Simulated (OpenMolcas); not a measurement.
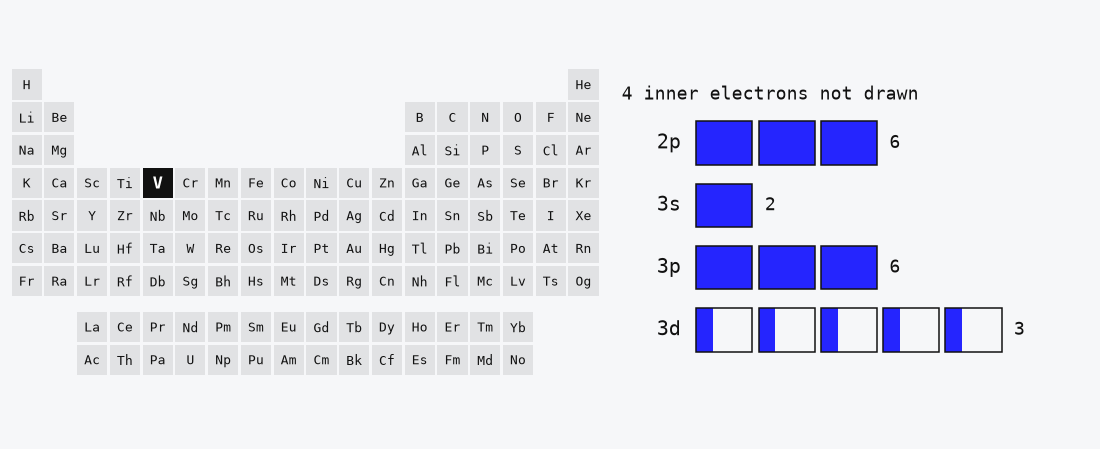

Fig. 1: Left, the place of vanadium in the periodic table; right, the outer shells of the leading configuration of the lowest level: a box for each of the 2l + 1 orbitals, shaded by the share of the shell that is filled, with the electron count at the right.

**Run report: V²⁺, multiconfigurational calculation (part 1 of 2)**

V²⁺, among 6 point charges of −1 e at 2.08 Å, octahedron (Oh), whose field is part of the energies. Computed at this level: state-averaged CASSCF, active space 3 electrons in the shell 3d, basis ANO-RCC-VDZP, DKH2 scalar Hamiltonian, spin-orbit coupling by RASSI with atomic mean-field integrals (OpenMolcas).

## Input
```
&GATEWAY
Coord
1

V 0.0 0.0 0.0
Basis=ANO-RCC-VDZP
Group=XYZ
NoMove
AngMom=0.0 0.0 0.0
AMFI
XField
3 Angstrom 0
2.080000 0.000000 0.000000 -1.000000
0.000000 2.080000 0.000000 -1.000000
0.000000 0.000000 2.080000 -1.000000
&SEWARD
&RASSCF
FileOrb=start.orb
Symmetry=1
Spin=4
nActEl=3 0 0
Inactive=3 6
Ras2=5 0
CIRoot=10 10 1
SDav=10
CIMx=300
Iter=120 100
PrWF=0.3
OrbListing=Nothing
MaxOrb=0
>>> COPY $Project.JobIph JOB001
&RASSCF
FileOrb=start.orb
Symmetry=1
Spin=2
nActEl=3 0 0
Inactive=3 6
Ras2=5 0
CIRoot=40 40 1
SDav=40
CIMx=300
Iter=120 100
PrWF=0.3
OrbListing=Nothing
MaxOrb=0
>>> COPY $Project.JobIph JOB002
&RASSI
NrOfJobIphs=2 10 40
1 2 3 4 5 6 7 8 9 10
1 2 3 4 5 6 7 8 9 10 11 12 13 14 15 16 17 18 19 20 21 22 23 24 25 26 27
28 29 30 31 32 33 34 35 36 37 38 39 40
IphNames
JOB001
JOB002
EJob
SpinOrbit
DIPRint=1.0
SOCoupling=1000.0
Subsets=2
Property=9
'ANGMOM' 1 'ANGMOM' 2 'ANGMOM' 3 'MLTPL  1' 1 'MLTPL  1' 2 'MLTPL  1' 3
'AMFI' 1 'AMFI' 2 'AMFI' 3
SOProperty=3
'ANGMOM' 1 'ANGMOM' 2 'ANGMOM' 3
```

The file start.orb holds starting orbitals from an earlier step. A driver script formed the levels outside the program, from RASSI's spin-orbit matrix and the active-space energies, averaged over the components of each term or state.

Launched with:
```bash
OMP_NUM_THREADS=1 MOLCAS_MEM=1689 MOLCAS_PROJECT=a pymolcas a.inp > a.log  # once for each step of the input, in one work folder
```

## Output (extracts)
```
--- SEWARD ---
Basis set label: V.ANO-RCC...5S4P2D1F.

      Electronic valence basis set:
      ------------------
      Associated Effective Charge  23.000000 au
      Associated Actual Charge     23.000000 au
      Nuclear Model: Point charge

      Shell  nPrim  nBasis  Cartesian Spherical Contaminant
         s      21       5        X
         p      15       4        X
         d      10       2                 X
         f       6       1                 X
                  Relativistic Douglas-Kroll-Hess integrals:
                    - DKH order of Hamiltonian: 2
                    - DKH order of Properties : 0
                  Atomic mean-field integrals
--- RASSCF ---
Wave function specifications:
      -----------------------------

      Number of closed shell electrons          18
      Number of electrons in active shells       3
      Max number of holes in RAS1 space          0
      Max nr of electrons in RAS3 space          0
      Number of inactive orbitals                9
      Number of active orbitals                  5
      Number of secondary orbitals              20
      Spin quantum number                      1.5
      State symmetry                             1
Orbital specifications:
      -----------------------

      Symmetry species                           1   2
                                                ag  au
      Frozen orbitals                            0   0
      Inactive orbitals                          3   6
      Active orbitals                            5   0
      RAS1 orbitals                              0   0
      RAS2 orbitals                              5   0
      RAS3 orbitals                              0   0
      Secondary orbitals                         7  13
      Deleted orbitals                           0   0
      Number of basis functions                 15  19
      Number of CSFs                            10
      Number of root(s) required                10
      Iter CI   SX   CI       RASSCF       Energy    max ROT     max BLB   max BLB  Level Ln srch  Step   QN
          iter iter root      energy       change     param      element    value   shift minimum  type update
 Nr of preliminary CI iterations:   1
        1   1    5    0  -950.41043388    0.00E+00  -1.06E-01*   6  12 2 -1.22E-01*  0.58   0.00    SX    NO
        2   1    5    0  -950.45041638   -4.00E-02* -1.34E-02    6  12 2  6.64E-02*  0.69   0.00    SX    NO
        3   1    5    0  -950.45292856   -2.51E-03*  1.02E-02    4  10 2  9.21E-03*  0.68   0.00    SX    NO
        4   1    5    0  -950.45326289   -3.34E-04* -3.84E-03    4  10 2  5.67E-03*  0.68   0.00    SX    NO
        5   1    4    0  -950.45332053   -5.76E-05* -2.77E-03    4  10 2  1.99E-03*  0.68   1.73    LS   YES
        6   1    4    0  -950.45333293   -1.24E-05* -2.30E-04    6  12 2 -6.61E-04*  0.69   1.01    QN   YES
        7   1    4    0  -950.45333319   -2.59E-07* -5.38E-05    6   9 2 -9.88E-05   0.69   1.05    QN   YES
        8   1    3    0  -950.45333321   -1.83E-08*  2.85E-05    6   9 2 -1.72E-05   0.69   1.36    QN   YES
        9   1    3    0  -950.45333321   -1.81E-09   4.10E-06    6   9 2  6.00E-06   0.69   1.07    QN   YES
      Convergence after  9 iterations
       10   1    3    0  -950.45333321   -7.12E-11   4.10E-06    6   9 2  3.11E-06   0.69   1.07    QN   YES
      Natural orbitals and occupation numbers for root  1
      sym 1:   1.000000   1.000000  -0.000000   1.000000   0.000000
      Natural orbitals and occupation numbers for root  2
      sym 1:   0.064718   0.935282   0.064718   1.000000   0.935282
      Natural orbitals and occupation numbers for root  3
      sym 1:   1.000000   0.115298   0.115298   0.884702   0.884702
::    RASSCF root number  1 Total energy:   -950.49402220
::    RASSCF root number  2 Total energy:   -950.47673036
::    RASSCF root number  3 Total energy:   -950.47673036
::    RASSCF root number  4 Total energy:   -950.47673036
::    RASSCF root number  5 Total energy:   -950.46309151
::    RASSCF root number  6 Total energy:   -950.46309151
::    RASSCF root number  7 Total energy:   -950.46309151
::    RASSCF root number  8 Total energy:   -950.40661476
::    RASSCF root number  9 Total energy:   -950.40661476
::    RASSCF root number 10 Total energy:   -950.40661476
--- RASSCF ---
Wave function specifications:
      -----------------------------

      Number of closed shell electrons          18
      Number of electrons in active shells       3
      Max number of holes in RAS1 space          0
      Max nr of electrons in RAS3 space          0
      Number of inactive orbitals                9
      Number of active orbitals                  5
      Number of secondary orbitals              20
      Spin quantum number                      0.5
      State symmetry                             1
Orbital specifications:
      -----------------------

      Symmetry species                           1   2
                                                ag  au
      Frozen orbitals                            0   0
      Inactive orbitals                          3   6
      Active orbitals                            5   0
      RAS1 orbitals                              0   0
      RAS2 orbitals                              5   0
      RAS3 orbitals                              0   0
      Secondary orbitals                         7  13
      Deleted orbitals                           0   0
      Number of basis functions                 15  19
      Number of CSFs                            40
      Number of root(s) required                40
      Iter CI   SX   CI       RASSCF       Energy    max ROT     max BLB   max BLB  Level Ln srch  Step   QN
          iter iter root      energy       change     param      element    value   shift minimum  type update
 Nr of preliminary CI iterations:   1
        1   1    3    0  -950.35825571    0.00E+00  -1.37E-02    8  15 1 -1.09E-02*  0.68   0.00    SX    NO
        2   1    5    0  -950.35929851   -1.04E-03*  2.94E-03    4  10 2 -1.14E-02*  0.66   0.00    SX    NO
        3   1    5    0  -950.35943677   -1.38E-04*  1.62E-03    4  10 2 -3.22E-03*  0.66   0.00    SX    NO
        4   1    4    0  -950.35946066   -2.39E-05*  6.53E-04    4  10 2 -1.51E-03*  0.66   0.00    SX    NO
        5   1    4    0  -950.35946494   -4.28E-06*  4.81E-04    4  10 2 -5.99E-04*  0.66   1.74    LS   YES
        6   1    4    0  -950.35946588   -9.40E-07*  2.60E-05    4  10 2  7.30E-05   0.66   1.00    QN   YES
        7   1    3    0  -950.35946589   -5.59E-09  -1.67E-05    4   7 2  1.56E-05   0.66   1.27    QN   YES
      Convergence after  7 iterations
        8   1    3    0  -950.35946589   -8.27E-10  -1.67E-05    4  10 2 -3.38E-06   0.66   1.27    QN   YES
      Natural orbitals and occupation numbers for root  1
      sym 1:   0.983317   0.068129   0.890157   0.955839   0.102558
      Natural orbitals and occupation numbers for root  2
      sym 1:   0.902891   0.102558   0.996052   0.930370   0.068129
      Natural orbitals and occupation numbers for root  3
      sym 1:   0.918124   0.101239   0.849652   0.949795   0.181190
::    RASSCF root number  1 Total energy:   -950.42089699
::    RASSCF root number  2 Total energy:   -950.42089699
::    RASSCF root number  3 Total energy:   -950.41816254
::    RASSCF root number  4 Total energy:   -950.41816254
::    RASSCF root number  5 Total energy:   -950.41816254
::    RASSCF root number  6 Total energy:   -950.41214216
::    RASSCF root number  7 Total energy:   -950.40620317
::    RASSCF root number  8 Total energy:   -950.40620317
::    RASSCF root number  9 Total energy:   -950.40620317
::    RASSCF root number 10 Total energy:   -950.39497471
::    RASSCF root number 11 Total energy:   -950.39497471
::    RASSCF root number 12 Total energy:   -950.39497471
::    RASSCF root number 13 Total energy:   -950.39449522
::    RASSCF root number 14 Total energy:   -950.39449522
::    RASSCF root number 15 Total energy:   -950.39449522
::    RASSCF root number 16 Total energy:   -950.38758841
::    RASSCF root number 17 Total energy:   -950.38758841
::    RASSCF root number 18 Total energy:   -950.37985354
::    RASSCF root number 19 Total energy:   -950.37985354
::    RASSCF root number 20 Total energy:   -950.37985354
::    RASSCF root number 21 Total energy:   -950.37582272
::    RASSCF root number 22 Total energy:   -950.37582272
::    RASSCF root number 23 Total energy:   -950.37582272
::    RASSCF root number 24 Total energy:   -950.36973154
::    RASSCF root number 25 Total energy:   -950.36973154
::    RASSCF root number 26 Total energy:   -950.36973154
::    RASSCF root number 27 Total energy:   -950.35796322
::    RASSCF root number 28 Total energy:   -950.35796322
::    RASSCF root number 29 Total energy:   -950.32613580
::    RASSCF root number 30 Total energy:   -950.32377736
```

(Continued in part 2.) Outcome of the run: converged.

The OpenMolcas run behind this took 10 s (wall time) on one thread of Arm Neoverse V1. The host was shared with other jobs.
